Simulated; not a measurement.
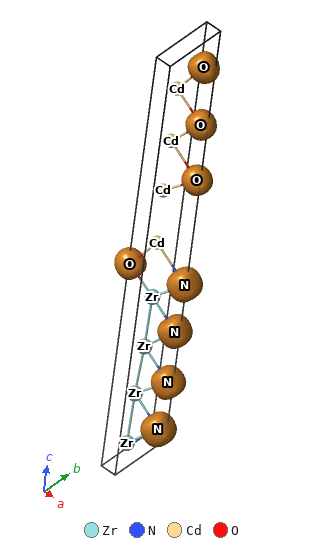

Figure 1: ZrCdNO (interface cell). Isosurface of the ELF at 0.7 (orange), seen slightly off an axis. Only the valence region is drawn (cores and ρ < 0.01 e/Å³ removed). Sticks mark near contacts.

Method: DFT PBEsol, scalar-relativistic, plane waves, PAW.

In a PAW calculation such maps are meaningful between the atoms, not at the nuclei.

Q: Identify the bonds, lone pairs and shells in this picture.

A: The ELF exceeds this value in four regions wrapped around N (the valence shell of each) and four regions wrapped around O (the valence shell of each), counted in one cell of 16 atoms. Any copies at cell faces, edges or corners count once.

Values along the shortest contacts:
Zr–O (2.14 Å): the ELF peaks at about 0.85 in the valence shell of O, 0.6 Å from its nucleus, and drops to about 0.20 between the two atoms; no shared electron pair shows on this line. Zr–N (2.24 Å): the ELF peaks at about 0.80 in the valence shell of N, 0.6 Å from its nucleus, and drops to about 0.20 between the two atoms; no shared electron pair shows on this line.

Q: Does the calculation make it a metal, or give it a gap?

A: It is metallic or semimetallic at this level of theory: no gap opens.

Cost: the PBEsol cell relaxation behind this (16 atoms in its input) took 12 min on 2 threads of Arm Neoverse V2, with a peak memory of 1.4 GiB. Command: `dft run input.yaml --threads 2 --pin off --max-ram 5120MiB --backend cpu --events-out ev --progress --plain --runs-dir out`. The host was shared, and the program was a development build.
